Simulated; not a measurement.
**SiO2 (P3_221): O_i (6-fold void), q = 0**

Aim: the structure, spin and electronic states of O_i (6-fold void) in SiO2 (P3_221) with charge 0. The model is a cell of 72 host atoms with 1 O put in.

Calculated with an electronic-structure code; plane-wave PAW DFT, PBEsol; relaxation and single points of a defect supercell.

### Step 1. The starting structure

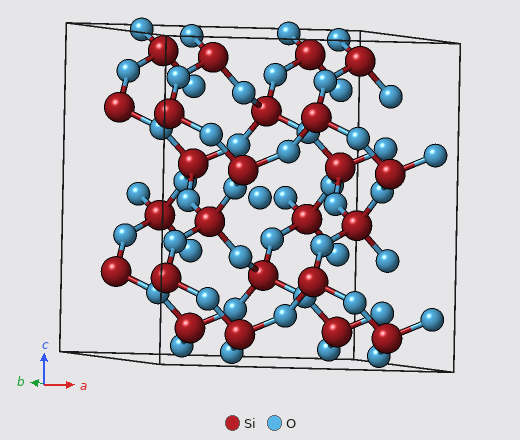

The starting structure, seen slightly off an axis (silicon red, oxygen blue).

The cell holds 73 atoms: 24 Si and 49 O. Its edges and angles: a = 9.896 Å, b = 9.896 Å, c = 10.882 Å, α = 90.0°, β = 90.0°, γ = 120.0°. It derives from SiO2 (space group P3_221). Nearest the centre at fractional (0.463, 0.173, 0.405): O73 at 0.00 Å, O9 at 2.18 Å, Si3 at 2.18 Å, O17 at 2.19 Å, O40 at 2.19 Å, O23 at 2.19 Å, O7 at 2.37 Å, O43 at 2.63 Å.

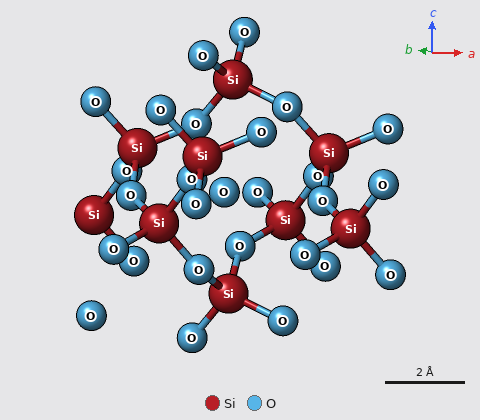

The atoms within 5 Å of the centre. Bonds to atoms that aren't drawn are left out.

Known beforehand: the electronic dielectric constant, (2.49, 2.49, 2.52), and the static one, (4.63, 4.63, 4.85), from a response run on this crystal (DFPT, PBEsol) at that run's own cell.

The cell's shortest repeat is 9.9 Å.

The total moment is held at 2 μB.

### Step 2. Relaxation, PBEsol

Each atom starts 0.05 Å or so off its site in a random direction. Forces are taken at one point at (¼, ¼, ¼). The moment is locked at 2 μB to get this spin state; other moments, where tried, are runs of their own.

Input file q0_M2.relax/input.yaml:

```yaml
crystal:
  lattice:
    - [9.89647401, 0.0, 0.0]
    - [-4.94823701, 8.5705979, 0.0]
    - [0.0, 0.0, 10.88248217]
  atoms:
    - { symbol: Si, position: [0.0, 0.23513139, 0.16666667] }
    - { symbol: Si, position: [0.26486861, 0.26486861, 0.0] }
    - { symbol: Si, position: [0.23513139, 0.0, 0.33333333] }
    - { symbol: O, position: [0.07267881, 0.36643258, 0.27399048] }
    - { symbol: O, position: [0.29375378, 0.42732119, 0.44065715] }
    - { symbol: O, position: [0.13356742, 0.20624622, 0.10732382] }
    - { symbol: O, position: [0.20624622, 0.13356742, 0.39267618] }
    - { symbol: O, position: [0.42732119, 0.29375378, 0.05934285] }
    - { symbol: O, position: [0.36643258, 0.07267881, 0.22600952] }
    - { symbol: Si, position: [0.0, 0.23513139, 0.66666667] }
    - { symbol: Si, position: [0.26486861, 0.26486861, 0.5] }
    - { symbol: Si, position: [0.23513139, 0.0, 0.83333333] }
    - { symbol: O, position: [0.07267881, 0.36643258, 0.77399048] }
    - { symbol: O, position: [0.29375378, 0.42732119, 0.94065715] }
    - { symbol: O, position: [0.13356742, 0.20624622, 0.60732382] }
    - { symbol: O, position: [0.20624622, 0.13356742, 0.89267618] }
    - { symbol: O, position: [0.42732119, 0.29375378, 0.55934285] }
    - { symbol: O, position: [0.36643258, 0.07267881, 0.72600952] }
    - { symbol: Si, position: [0.0, 0.73513139, 0.16666667] }
    - { symbol: Si, position: [0.26486861, 0.76486861, 0.0] }
    - { symbol: Si, position: [0.23513139, 0.5, 0.33333333] }
    - { symbol: O, position: [0.07267881, 0.86643258, 0.27399048] }
    - { symbol: O, position: [0.29375378, 0.92732119, 0.44065715] }
    - { symbol: O, position: [0.13356742, 0.70624622, 0.10732382] }
    - { symbol: O, position: [0.20624622, 0.63356742, 0.39267618] }
    - { symbol: O, position: [0.42732119, 0.79375378, 0.05934285] }
    - { symbol: O, position: [0.36643258, 0.57267881, 0.22600952] }
    - { symbol: Si, position: [0.0, 0.73513139, 0.66666667] }
    - { symbol: Si, position: [0.26486861, 0.76486861, 0.5] }
    - { symbol: Si, position: [0.23513139, 0.5, 0.83333333] }
    - { symbol: O, position: [0.07267881, 0.86643258, 0.77399048] }
    - { symbol: O, position: [0.29375378, 0.92732119, 0.94065715] }
    - { symbol: O, position: [0.13356742, 0.70624622, 0.60732382] }
    - { symbol: O, position: [0.20624622, 0.63356742, 0.89267618] }
    - { symbol: O, position: [0.42732119, 0.79375378, 0.55934285] }
    - { symbol: O, position: [0.36643258, 0.57267881, 0.72600952] }
    - { symbol: Si, position: [0.5, 0.23513139, 0.16666667] }
    - { symbol: Si, position: [0.76486861, 0.26486861, 0.0] }
    - { symbol: Si, position: [0.73513139, 0.0, 0.33333333] }
    - { symbol: O, position: [0.57267881, 0.36643258, 0.27399048] }
    - { symbol: O, position: [0.79375378, 0.42732119, 0.44065715] }
    - { symbol: O, position: [0.63356742, 0.20624622, 0.10732382] }
    - { symbol: O, position: [0.70624622, 0.13356742, 0.39267618] }
    - { symbol: O, position: [0.92732119, 0.29375378, 0.05934285] }
    - { symbol: O, position: [0.86643258, 0.07267881, 0.22600952] }
    - { symbol: Si, position: [0.5, 0.23513139, 0.66666667] }
    - { symbol: Si, position: [0.76486861, 0.26486861, 0.5] }
    - { symbol: Si, position: [0.73513139, 0.0, 0.83333333] }
    - { symbol: O, position: [0.57267881, 0.36643258, 0.77399048] }
    - { symbol: O, position: [0.79375378, 0.42732119, 0.94065715] }
    - { symbol: O, position: [0.63356742, 0.20624622, 0.60732382] }
    - { symbol: O, position: [0.70624622, 0.13356742, 0.89267618] }
    - { symbol: O, position: [0.92732119, 0.29375378, 0.55934285] }
    - { symbol: O, position: [0.86643258, 0.07267881, 0.72600952] }
    - { symbol: Si, position: [0.5, 0.73513139, 0.16666667] }
    - { symbol: Si, position: [0.76486861, 0.76486861, 0.0] }
    - { symbol: Si, position: [0.73513139, 0.5, 0.33333333] }
    - { symbol: O, position: [0.57267881, 0.86643258, 0.27399048] }
    - { symbol: O, position: [0.79375378, 0.92732119, 0.44065715] }
    - { symbol: O, position: [0.63356742, 0.70624622, 0.10732382] }
    - { symbol: O, position: [0.70624622, 0.63356742, 0.39267618] }
    - { symbol: O, position: [0.92732119, 0.79375378, 0.05934285] }
    - { symbol: O, position: [0.86643258, 0.57267881, 0.22600952] }
    - { symbol: Si, position: [0.5, 0.73513139, 0.66666667] }
    - { symbol: Si, position: [0.76486861, 0.76486861, 0.5] }
    - { symbol: Si, position: [0.73513139, 0.5, 0.83333333] }
    - { symbol: O, position: [0.57267881, 0.86643258, 0.77399048] }
    - { symbol: O, position: [0.79375378, 0.92732119, 0.94065715] }
    - { symbol: O, position: [0.63356742, 0.70624622, 0.60732382] }
    - { symbol: O, position: [0.70624622, 0.63356742, 0.89267618] }
    - { symbol: O, position: [0.92732119, 0.79375378, 0.55934285] }
    - { symbol: O, position: [0.86643258, 0.57267881, 0.72600952] }
    - { symbol: O, position: [0.462931, 0.173328, 0.405135] }
  host:
    repeats: [2, 2, 2]
    atoms:
      - { symbol: Si, position: [0.0, 0.47026278, 0.33333333] }
      - { symbol: Si, position: [0.52973722, 0.52973722, 0.0] }
      # ... 7 more atoms of the perfect host
basis:
  ecutwfc: 420
  xc_grid: 2
hamiltonian:
  xc: pbesol
  pseudopotentials: { kind: paw, paw: { folder: soft_1 }, xc_functional: pbe }
kpoints:
  mp_grid: { grid: [1, 1, 1], shift: [0.25, 0.25, 0.25] }
magnetization:
  spin_polarized: true
  initial_magnetization: 2
  spin_locking: { lock_magnetization: hard }
scf:
  occupations: { method: fixed }
  max_iter: 100
output:
  forces: true
  charged_corrections:
    epsilon: [2.49, 2.49, 2.52]
    static_epsilon: [4.63, 4.63, 4.85]
    defect_position: [0.462931, 0.173328, 0.405135]
relax:
  f_tol: 0.02
  max_steps: 80
  random_displacement: { amplitude: 0.05, seed: 2746 }
checkpoint:
  write: "../q0_M2.relax.run"
  compress: false
  write_wavefunctions: true
  write_every: 100000
```

Command:

```console
$ dft run input.yaml --threads 4 --pin off --max-ram 7536MiB --backend cpu --events-out ev --progress --plain --runs-dir out
```

Numbers of over 12 decimals in the logs are rounded to 6 here.

Output:

```text
[... repeated set-up lines and file paths are left out, and long positions are rounded to six places ...]
Engine: dft, aarch64-unknown-linux-gnu
Pseudopotentials: kind: paw
Pseudopotential: Si, paw, valence charge 4, recommended cutoff 420 eV (normal), soft_1/Si.paw
Pseudopotential: O, paw, valence charge 6, recommended cutoff 420 eV (normal), soft_1/O.paw
Functional definition: PBEsol
  exchange = pbesol_x
  correlation = pbesol_c
Crystal: 73 atoms, lattice volume = 923.038 Å³
Basis set: ecut = 420 eV, 18049 PW (Γ), exchange–correlation on 144×144×150 points (8 copies of the dense FFT grid, shifted against one another)
Bands: 269, of which v1, the nominal top of the filled ones, is band 195 counted from 1 (194 counted from 0)
Symmetry: 1 space group operations
k-points: 1
Non-local potential: Si, projectors of the file, l = 0: 2, l = 1: 2, l = 2: 1
Non-local potential: O, projectors of the file, l = 0: 2, l = 1: 2, l = 2: 1
PAW form: soft (Blöchl's): semilocal exchange-correlation on the pseudo side does not see the compensation charge
PAW frozen core: Si, regenerated for the run's functional, and the local potential with it (the file was generated under x = pbe(κ = 0.804, μ = 0.219515), c = pbe(β = 0.066725))
PAW frozen core: O, regenerated for the run's functional, and the local potential with it (the file was generated under x = pbe(κ = 0.804, μ = 0.219515), c = pbe(β = 0.066725))
PAW one-centre angular grid: Si, 110 points (default); XC on 64 Gauss nodes
PAW one-centre angular grid: O, 110 points (default); XC on 64 Gauss nodes
Initial density: superposition of atomic densities (chi_scale 0.1, normalization cell, long waves kept (reshape's long-wave potential 0.19 eV rms))
Starting moments: Σ|m| = 2 μB on 73 of 73 sites
Initial wavefunctions: pseudopotential atomic-orbital guess
Functional: x = pbesol(κ = 0.804, μ = 0.123457), c = pbesol(β = 0.046)
SCF iter   1: F=—  HF=-42505.078010 eV  |F-HF|=—  |Δ(HF+E_count)|=         —  Δρ=6.80e-2 (↑6.23e-2 ↓6.80e-2)  dr2=1.30e2  dr2_m=3.08e0  M=2.000 μB ∫|m|=2.093 μB  β_m=0.30  ethr=3.10e-3  ⟨swp⟩=5.0  Hψ=1750  notcnv=0  defer=138
preconditioner: auto → Resta (q_TF=auto, 2.363 Å⁻¹)  ε∞=2.9  [insulator: Δε(μ)=0.640 eV  Ē_g=17.724 eV  n_scr=212 (ndim 8)  ℏωp=24.1 eV  f_vac=0.006  ε∞_Penn≈2.9]
spin=Collinear: Resta preconditioning applied to the charge; magnetization (m = ρ↑ − ρ↓) channel mixes plain (no charge-response kernel on spin).
SCF iter   2: F=—  HF=-42476.021633 eV  |F-HF|=—  |Δ(HF+E_count)|=    2.91e1  Δρ=3.25e-2 (↑3.09e-2 ↓3.25e-2)  dr2=2.82e1  dr2_m=1.47e0  M=2.000 μB ∫|m|=2.074 μB  β_m=0.42  ethr=3.10e-3  ⟨swp⟩=3.0  Hψ=955  notcnv=0  defer=143
SCF iter   3: F=—  HF=-42470.134936 eV  |F-HF|=—  |Δ(HF+E_count)|=    5.89e0  Δρ=1.41e-2 (↑1.34e-2 ↓1.41e-2)  dr2=2.81e0  dr2_m=3.16e-1  M=2.000 μB ∫|m|=2.072 μB  β_m=0.63  ethr=3.10e-3  ⟨swp⟩=2.0  Hψ=853  notcnv=0  defer=144
SCF iter   4: F=—  HF=-42470.244621 eV  |F-HF|=—  |Δ(HF+E_count)|=   1.10e-1  Δρ=5.22e-3 (↑4.31e-3 ↓5.22e-3)  dr2=6.65e-1  dr2_m=1.58e-2  M=2.000 μB ∫|m|=2.084 μB  β_m=0.54  ethr=7.21e-4  ⟨swp⟩=2.5  Hψ=781  notcnv=0  defer=143
SCF iter   5: F=—  HF=-42470.163593 eV  |F-HF|=—  |Δ(HF+E_count)|=   8.10e-2  Δρ=9.80e-4 (↑8.44e-4 ↓9.80e-4)  dr2=2.80e-2  dr2_m=1.08e-3  M=2.000 μB ∫|m|=2.088 μB  β_m=0.72  ethr=1.71e-4  ⟨swp⟩=3.0  Hψ=856  notcnv=0  defer=144
SCF iter   6: F=—  HF=-42470.196951 eV  |F-HF|=—  |Δ(HF+E_count)|=   3.34e-2  Δρ=4.80e-4 (↑4.10e-4 ↓4.80e-4)  dr2=5.06e-3  dr2_m=1.33e-4  M=2.000 μB ∫|m|=2.089 μB  β_m=0.79  ethr=7.18e-6  ⟨swp⟩=2.5  Hψ=706  notcnv=0  defer=144
SCF iter   7: F=—  HF=-42470.201676 eV  |F-HF|=—  |Δ(HF+E_count)|=   4.72e-3  Δρ=2.80e-4 (↑2.15e-4 ↓2.80e-4)  dr2=1.60e-3  dr2_m=4.65e-5  M=2.000 μB ∫|m|=2.089 μB  β_m=0.67  ethr=1.30e-6  ⟨swp⟩=2.5  Hψ=862  notcnv=0  defer=144
SCF iter   8: F=—  HF=-42470.201777 eV  |F-HF|=—  |Δ(HF+E_count)|=   1.01e-4  Δρ=6.63e-5 (↑4.46e-5 ↓6.63e-5)  dr2=8.44e-5  dr2_m=1.07e-5  M=2.000 μB ∫|m|=2.089 μB  β_m=0.83  ethr=4.11e-7  ⟨swp⟩=2.0  Hψ=861  notcnv=0  defer=144
SCF iter   9: F=—  HF=-42470.201919 eV  |F-HF|=—  |Δ(HF+E_count)|=   1.42e-4  Δρ=3.14e-5 (↑3.14e-5 ↓3.00e-5)  dr2=2.35e-5  dr2_m=1.41e-7  M=2.000 μB ∫|m|=2.089 μB  β_m=0.70  ethr=2.16e-8  ⟨swp⟩=2.5  Hψ=793  notcnv=0  defer=144
SCF iter  10: F=-42470.201920 eV  HF=-42470.201919 eV  |F-HF|=1.10e-6  |Δ(HF+E_count)|=   1.31e-7  Δρ=7.58e-6 (↑5.03e-6 ↓7.58e-6)  dr2=9.46e-7  dr2_m=7.05e-8  M=2.000 μB ∫|m|=2.089 μB  ethr=2.56e-9  ⟨swp⟩=4.0  Hψ=1612  notcnv=0
SCF 1 converged in 10 iterations: F = -42470.201920 eV  dr2 = 9.46e-7
  greatest PAW one-centre occupation: 0.898 electrons in one spin orbital (limit 2), on the O atom at site 72 (counted from 0), in its partial waves of l = 0
relax step   1: F+E_penalty+E_count = -42470.20192020 eV  Δ(F+E_penalty+E_count) = +0.000e0 eV  max|allowed force component| = 4.083e0 eV/Å  Δτ_max = 0.0000 Å  (10 SCF iters, dr2 threshold 1.00e-5 eV, accepted)
[... the SCF cycles and remarks between the steps are left out from here to the last step ...]
relax step   2: F+E_penalty+E_count = -42472.36286395 eV  Δ(F+E_penalty+E_count) = -2.161e0 eV  max|allowed force component| = 2.683e0 eV/Å  Δτ_max = 0.1639 Å  (7 SCF iters, dr2 threshold 1.00e-4 eV, accepted)
relax step   3: F+E_penalty+E_count = -42473.81862137 eV  Δ(F+E_penalty+E_count) = -1.456e0 eV  max|allowed force component| = 6.117e-1 eV/Å  Δτ_max = 0.2000 Å  (7 SCF iters, dr2 threshold 1.00e-4 eV, accepted)
relax step   4: F+E_penalty+E_count = -42473.90415444 eV  Δ(F+E_penalty+E_count) = -8.553e-2 eV  max|allowed force component| = 5.866e-1 eV/Å  Δτ_max = 0.1403 Å  (7 SCF iters, dr2 threshold 2.34e-5 eV, accepted)
relax step   5: F+E_penalty+E_count = -42473.92783300 eV  Δ(F+E_penalty+E_count) = -2.368e-2 eV  max|allowed force component| = 2.260e-1 eV/Å  Δτ_max = 0.0420 Å  (6 SCF iters, dr2 threshold 2.15e-5 eV, accepted)
relax step   6: F+E_penalty+E_count = -42473.92164834 eV  Δ(F+E_penalty+E_count) = +6.185e-3 eV  max|allowed force component| = 6.177e-1 eV/Å  Δτ_max = 0.1253 Å  (8 SCF iters, dr2 threshold 7.58e-6 eV, rejected (line search))
relax step   7: F+E_penalty+E_count = -42473.94961863 eV  Δ(F+E_penalty+E_count) = -2.179e-2 eV  max|allowed force component| = 1.208e-1 eV/Å  Δτ_max = 0.0618 Å  (9 SCF iters, accepted)
relax step   8: F+E_penalty+E_count = -42473.95297827 eV  Δ(F+E_penalty+E_count) = -3.360e-3 eV  max|allowed force component| = 3.840e-2 eV/Å  Δτ_max = 0.0267 Å  (7 SCF iters, dr2 threshold 2.17e-6 eV, accepted)
relax step   9: F+E_penalty+E_count = -42473.95355757 eV  Δ(F+E_penalty+E_count) = -5.793e-4 eV  max|allowed force component| = 4.369e-2 eV/Å  Δτ_max = 0.0309 Å  (9 SCF iters, accepted)
relax step  10: F+E_penalty+E_count = -42473.95381525 eV  Δ(F+E_penalty+E_count) = -2.577e-4 eV  max|allowed force component| = 4.640e-2 eV/Å  Δτ_max = 0.0197 Å  (8 SCF iters, accepted)
relax step  11: F+E_penalty+E_count = -42473.95395462 eV  Δ(F+E_penalty+E_count) = -1.394e-4 eV  max|allowed force component| = 3.807e-2 eV/Å  Δτ_max = 0.0093 Å  (6 SCF iters, dr2 threshold 2.15e-6 eV, accepted)
relax step  12: F+E_penalty+E_count = -42473.95420141 eV  Δ(F+E_penalty+E_count) = -2.468e-4 eV  max|allowed force component| = 1.633e-2 eV/Å  Δτ_max = 0.0061 Å  (6 SCF iters, dr2 threshold 9.75e-7 eV, accepted)
iter 1 solved again at ethr=3.24e-11 eV; its pass at ethr=3.10e-3 eV (dr2=1.26e-7 eV) is discarded
SCF iter   1: F=—  HF=-42473.954201 eV  |F-HF|=—  |Δ(HF+E_count)|=         —  Δρ=3.30e-6 (↑1.60e-6 ↓3.30e-6)  dr2=1.27e-7  dr2_m=2.56e-8  M=2.000 μB ∫|m|=2.111 μB  β_m=0.30  ethr=3.24e-11  ⟨swp⟩=1.0  Hψ=1224  notcnv=0  defer=138
iter 2 did not close the SCF: its close was put off for a magnetic moment that had not settled (scf_convergence_deferred on its scf_iter line)
SCF iter   2: F=-42473.954201 eV  HF=-42473.954201 eV  |F-HF|=1.59e-8  |Δ(HF+E_count)|=   1.07e-9  Δρ=1.86e-6 (↑1.10e-6 ↓1.86e-6)  dr2=3.45e-8  dr2_m=1.19e-8  M=2.000 μB ∫|m|=2.111 μB  β_m=0.44  ethr=2.56e-11  ⟨swp⟩=2.0  Hψ=1621  notcnv=0
SCF iter   3: F=-42473.954201 eV  HF=-42473.954201 eV  |F-HF|=6.26e-9  |Δ(HF+E_count)|=   1.62e-8  Δρ=1.04e-6 (↑5.70e-7 ↓1.04e-6)  dr2=1.17e-8  dr2_m=3.62e-9  M=2.000 μB ∫|m|=2.111 μB  ethr=8.84e-12  ⟨swp⟩=1.5  Hψ=1289  notcnv=0
SCF 13 converged in 3 iterations: F = -42473.954201 eV  dr2 = 1.17e-8
relax step  13: F+E_penalty+E_count = -42473.95420147 eV  Δ(F+E_penalty+E_count) = -6.214e-8 eV  max|allowed force component| = 1.626e-2 eV/Å  Δτ_max = 0.0000 Å  (3 SCF iters, accepted)
NSCF: frozen V_eff on 1 k-points
the band table was solved once a step of the walk had ended and its energy, with any forces and stress, was formed, with the checks that follow a solve (2937 applications of the Hamiltonian). They found nothing against the state; [...]
SCF converged after 3 iterations
Magnetization: 2.0000 μB (196.0000 up, 194.0000 down)
Absolute magnetization: 2.1118 μB (∫|ρ↑−ρ↓|, with the PAW one-centre terms)
Spin contamination: 0.0058 ħ² per cell (⟨S²⟩ above its minimum at these occupations)
Per-site moments (μB) at R_I (Å): [(1.0471732189112374e-6, 0.668379), (2.578957542508178e-6, 0.667024), (-0.00527192, 0.676979), [... 70 left out ...]
Free energy (F): -42473.954201 eV
Harris-Foulkes:  -42473.954201 eV  (|F-HF|=6.26e-9)
Internal energy: -42473.954201 eV  (E = F + TS)
E sigma→0 (E₀):  -42473.954201 eV
Fermi energy:    2.597878 (↑ 2.493557, ↓ 2.597878) eV
--- Per-component energies (eV) ---
  E_band       = -1723.002681
  E_kinetic    = 9455.795932
  E_local      = -23771.152283  (includes V_loc(G=0)·N_el)
  E_nonlocal   = 3113.510240
  E_hartree    = 8663.718269
  E_xc         = -4828.492559
  E_vxc        = -5621.514001  (∫ρ·V_xc dr)
  E_paw        = -19690.264032  (= ΣΔE_a)
  E_vpaw       = -2227.119839  (= ΣTr[D̂ρ^β])
  E_aug_tail   = 0.040719  (compensation charges beyond the density's cutoff)
  E_ewald      = -15419.597051
  E_core_change = 2.486565  (= ΣΔE_core)
  E_smearing   = -0.000000  (= −TS)
  E_closure    = 0.000000  (closes the sum)
  Σ components = -42473.954201   (vs F -42473.954201, Δ=0.00e0)
--- Forces (eV/Å), atoms counted from 1 ---
  atom   1  Si    -0.00032997     0.00158613     0.00580699
  atom   2  Si    -0.00075454     0.00165960    -0.00187399
  atom   3  Si    -0.00229725    -0.00825157     0.00413135
  [... 3 atoms left out ...]
  atom   7  O     -0.01373488     0.00626108     0.00453740
  [... 1 atom left out ...]
  atom   9  O      0.00810742     0.00636875    -0.01472493
  [... 7 atoms left out ...]
  atom  17  O     -0.00040964    -0.00331721     0.00087597
  [... 5 atoms left out ...]
  atom  23  O      0.00075599     0.00010062    -0.00106025
  [... 13 atoms left out ...]
  atom  37  Si    -0.00377094    -0.00366403    -0.00364506
  [... 2 atoms left out ...]
  atom  40  O     -0.00444734    -0.00309307    -0.00157172
  [... 2 atoms left out ...]
  atom  43  O      0.00398286    -0.01008471    -0.00617540
  [... 7 atoms left out ...]
  atom  51  O      0.00270862    -0.00208817    -0.00514111
  [... 21 atoms left out ...]
  atom  73  O      0.01204231     0.00440851     0.00830249
  max |Σ_I F_I| component: 8.76e-6 eV/Å
--- Band table (eV) ---
  k-point 0 ↑: bands = ["-16.9624", "-16.6890", "-16.6216", "-16.5893", [... 261 left out ...] "14.1279", "14.1826", "14.2178", "14.2433"]
  k-point 0 ↓: bands = ["-16.7785", "-16.6194", "-16.6025", "-16.5548", [... 261 left out ...] "14.1347", "14.1945", "14.2267", "14.2543"]
--- Relaxed structure (13 steps of the walk, 12 accepted, 0 SCFs on fresh bases) ---
  F+E_penalty+E_count = -42473.95420147 eV   max|allowed force component| = 1.626e-2 eV/Å
  atoms:
    - { symbol: Si, position: [0.004054, 0.230455, 0.165297] }
    - { symbol: Si, position: [0.267003, 0.264453, -0.005098] }
    - { symbol: Si, position: [0.249224, 0.018911, 0.339414] }
    [... 3 atoms left out ...]
    - { symbol: O, position: [0.190686, 0.134410, 0.396731] }
    [... 1 atom left out ...]
    - { symbol: O, position: [0.359848, 0.075890, 0.212279] }
    [... 7 atoms left out ...]
    - { symbol: O, position: [0.424864, 0.293808, 0.561676] }
    [... 5 atoms left out ...]
    - { symbol: O, position: [0.270339, 0.910192, 0.445416] }
    [... 13 atoms left out ...]
    - { symbol: Si, position: [0.503579, 0.238894, 0.158210] }
    [... 2 atoms left out ...]
    - { symbol: O, position: [0.576711, 0.375605, 0.261907] }
    [... 2 atoms left out ...]
    - { symbol: O, position: [0.719282, 0.134458, 0.394182] }
    [... 7 atoms left out ...]
    - { symbol: O, position: [0.636374, 0.208917, 0.608801] }
    [... 21 atoms left out ...]
    - { symbol: O, position: [0.450027, 0.144211, 0.402802] }
```

Elapsed: 5.1 min, on 4 threads of Arm Neoverse V1, shared host; peak memory 2.7 GiB; 20 min of CPU time.

(Part 1 of 2 ends here.)

[Logs are printed without paths, hosts, clocks, repeated set-up lines and the standing remarks that a program may print on its own settings, such as how far it seeks lower states.]

[Hosts, paths, dates, database ids (printed as entryN), source tags and the programs' standing remarks are cut or masked in the printed files.]

[A defect's name tells the site on which it was built; relaxed atoms can leave that site.]

[For some hosts the program warned that the k-mesh of the response run may be too coarse for force constants and the static dielectric constant; such warnings are not shown here.]
